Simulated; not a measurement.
# Ionising uranium step by step, U⁸²⁺ to U⁸⁹⁺

How much does each further electron of uranium cost? Each ion is computed in its NIST ground configuration. Each value is a difference of total energies (Δ-SCF).

Method: scalar-relativistic Kohn-Sham, BLYP, spin-unpolarised, spherical densities, finite nucleus. Code: a radial shooting solver on a logarithmic mesh, Libxc functionals.

## Step 1: The system

* element: uranium (Z = 92)
* charges: 82 to 89
* first configuration: [Ne]
* last configuration: [He] 2s1

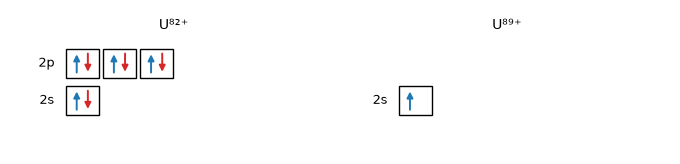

Occupation of the outer shells (arrows by Hund's rule).

In the logs a row gives level, spin channel, occupation and eigenvalue; Etot, Ekin, Encl (electron-nucleus), Eh (Hartree) and Exc are energies, all in hartree; err is the last residual, it the number of iterations.

## Step 2: U⁸²⁺, [Ne]

Settings of this run:

```text
Z 92
configuration [Ne] 3s0 3p0
relativity scalar-relativistic
functional b88,lyp
spin unpolarised
nucleus finite rms 5.8571 fm
c 137.035999084
```

Output:

```text
1s      1   2.0000       -4573.03249125
2s      1   2.0000       -1091.81477858
2p      1   6.0000        -959.07576868
3s      1   0.0000        -452.42063171
3p      1   0.0000        -414.19156473
Etot -18093.008926725342
Ekin 22501.52970349679
Encl -41472.764791566326
Eh 1061.6302652498287
Exc -183.4041039056363
err 3.717010490768841e-09
it 13
```

The top filled level is 2p, -26098 eV.

Radial moments (bohr):

```csv
level,occupation,energy (eV),<r>,outermost maximum (interpolated),90 % within,nodes
1s,2,-124439,0.01364,0.00813,0.0253,0
2s,2,-29710,0.05657,0.0480,0.0882,1
2p,6,-26098,0.05244,0.0408,0.0855,0
3s,0,-12311.0,0.1375,0.130,0.201,2
3p,0,-11270.7,0.1385,0.130,0.206,1
```

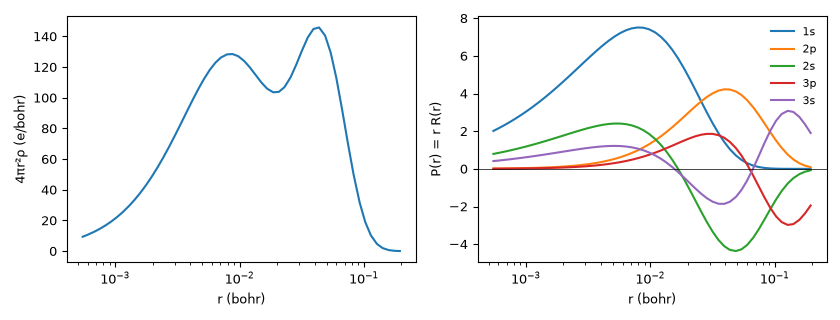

Left: shells in the radial density. Right: radial functions of the outer levels.

## Step 3: U⁸³⁺, [He] 2s2 2p5

Changes since step 2:

```diff
@@ -1,3 +1,3 @@
 Z 92
-configuration [Ne] 3s0 3p0
+configuration [He] 2s2 2p5
 relativity scalar-relativistic
```

Output:

```text
1s      1   2.0000       -4595.84001725
2s      1   2.0000       -1107.70273091
2p      1   5.0000        -975.62624296
Etot -17126.215025689064
Ekin 21450.781282254953
Encl -39298.56777011407
Eh 888.6361695351391
Exc -167.06470736509138
err 3.247971788992685e-09
it 13
```

Removing an electron from U⁸²⁺ costs 26308 eV. 2p is the highest filled level (-26548 eV).

## Step 4: U⁸⁴⁺, [He] 2s2 2p4

Changes since step 3:

```diff
@@ -1,3 +1,3 @@
 Z 92
-configuration [He] 2s2 2p5
+configuration [He] 2s2 2p4 3s0 3p0
 relativity scalar-relativistic
```

Output:

```text
1s      1   2.0000       -4618.82701550
2s      1   2.0000       -1123.64549751
2p      1   4.0000        -992.24561496
3s      1   0.0000        -469.63128462
3p      1   0.0000        -431.53740654
Etot -16142.800476081986
Ekin 20381.083029545407
Encl -37104.21483433458
Eh 731.5523127188258
Exc -151.22098401163564
err 2.9769238076715717e-09
it 13
```

Removing an electron from U⁸³⁺ costs 26760 eV. 2p is the highest filled level (-27000 eV).

## Step 5: U⁸⁵⁺, [He] 2s2 2p3

Settings of this run:

```text
Z 92
configuration [He] 2s2 2p3
relativity scalar-relativistic
functional b88,lyp
spin unpolarised
nucleus finite rms 5.8571 fm
c 137.035999084
```

Output:

```text
1s      1   2.0000       -4641.98790601
2s      1   2.0000       -1139.62778040
2p      1   3.0000       -1008.91715013
Etot -15142.703475928018
Ekin 19292.3402155515
Encl -34889.737294157996
Eh 590.6427998560102
Exc -135.9491971775312
err 2.805034620279259e-09
it 13
```

Removing an electron from U⁸⁴⁺ costs 27214 eV. Highest occupied level: 2p at -27454 eV.

## Step 6: U⁸⁶⁺, [He] 2s2 2p2

Changes since step 5:

```diff
@@ -1,3 +1,3 @@
 Z 92
-configuration [He] 2s2 2p3
+configuration [He] 2s2 2p2 3s0 3p0
 relativity scalar-relativistic
```

Output:

```text
1s      1   2.0000       -4665.31458963
2s      1   2.0000       -1155.62636760
2p      1   2.0000       -1025.61558092
3s      1   0.0000        -487.14411146
3p      1   0.0000        -449.23017351
Etot -14125.883072072604
Ekin 18184.4826907257
Encl -32655.190884863216
Eh 466.17168462945745
Exc -121.34656256454562
err 2.6752007667075428e-09
it 13
```

Removing an electron from U⁸⁵⁺ costs 27669 eV. Highest occupied level: 2p at -27908 eV.

## Step 7: U⁸⁷⁺, [He] 2s2 2p1

Settings of this run:

```text
Z 92
configuration [He] 2s2 2p1
relativity scalar-relativistic
functional b88,lyp
spin unpolarised
nucleus finite rms 5.8571 fm
c 137.035999084
```

Output:

```text
1s      1   2.0000       -4688.79443725
2s      1   2.0000       -1171.60311227
2p      1   1.0000       -1042.29961434
Etot -13092.33117272703
Ekin 17057.479724566125
Encl -30400.670674391775
Eh 358.4028989231073
Exc -107.54312182448615
err 2.5458081507082392e-09
it 13
```

Removing an electron from U⁸⁶⁺ costs 28124 eV. 2p is the highest filled level (-28362 eV).

## Step 8: U⁸⁸⁺, [He] 2s2

Changes since step 7:

```diff
@@ -1,3 +1,3 @@
 Z 92
-configuration [He] 2s2 2p1
+configuration [He] 2s2
 relativity scalar-relativistic
```

Output:

```text
1s      1   2.0000       -4712.40538981
2s      1   2.0000       -1187.48735479
Etot -12042.097025182347
Ekin 15911.370771255431
Encl -28126.342218405025
Eh 267.60022838408946
Exc -94.72580641684401
err 2.32977298594996e-09
it 13
```

E(U⁸⁸⁺) − E(U⁸⁷⁺) = 28578 eV. Highest occupied level: 2s at -32313 eV.

## Step 9: U⁸⁹⁺, [He] 2s1

Changes since step 8:

```diff
@@ -1,3 +1,3 @@
 Z 92
-configuration [He] 2s2
+configuration [He] 2s1 2p0 3s0
 relativity scalar-relativistic
```

Output:

```text
1s      1   2.0000       -4735.14111204
2s      1   1.0000       -1202.35945046
2p      1   0.0000       -1074.35880587
3s      1   0.0000        -514.16818560
Etot -10847.399713391329
Ekin 14419.860235964854
Encl -25381.44529592167
Eh 196.4234654539738
Exc -82.23811888848759
err 2.158197904621765e-09
it 13
```

Ionisation energy of U⁸⁸⁺: 32509 eV. The top filled level is 2s, -32718 eV.

## Step 10: Summary of results

```csv
species,configuration,Δ-SCF (eV),−ε(HOMO) (eV),NIST (eV),error (%)
U⁸²⁺,[Ne],26308,26098,25260 (theory),+4.1
U⁸³⁺,[He] 2s2 2p5,26760,26548,25680 (theory),+4.2
U⁸⁴⁺,[He] 2s2 2p4,27214,27000,26150 (theory),+4.1
U⁸⁵⁺,[He] 2s2 2p3,27669,27454,26590 (theory),+4.1
U⁸⁶⁺,[He] 2s2 2p2,28124,27908,31060 (theory),-9.5
U⁸⁷⁺,[He] 2s2 2p1,28578,28362,31640 (theory),-9.7
U⁸⁸⁺,[He] 2s2,32509,32313,32400 (theory),+0.3
```

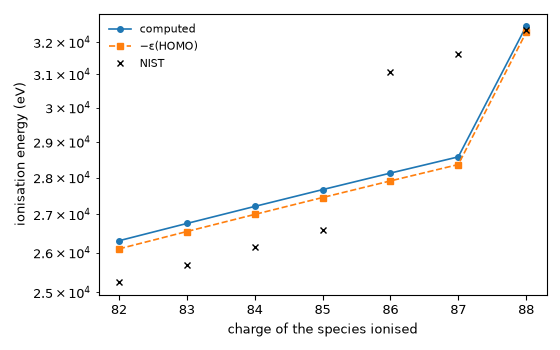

Ionisation energy against charge, on a logarithmic scale.

In words: Reference values: NIST Atomic Spectra Database (exp. measured, semi-emp. semi-empirical, theory a theoretical value adopted there). The steepest step, after dividing by the final charge, comes at U⁸⁸⁺ in [He] 2s2, where the value goes from 28578 to 32509 eV. There the highest level belongs to another shell. Minus the highest eigenvalue gives 99 to 99 % of the Δ-SCF value along the ladder. Spin polarisation and multiplet splitting are left out, so open shells lie too high by an amount that depends on their filling. Spin-orbit splitting is averaged out at the scalar-relativistic level.

Time and hardware: 8 timed runs behind this took 0.05 to 8.2 s of wall time each (median 0.07 s), on one thread (processor not recorded).
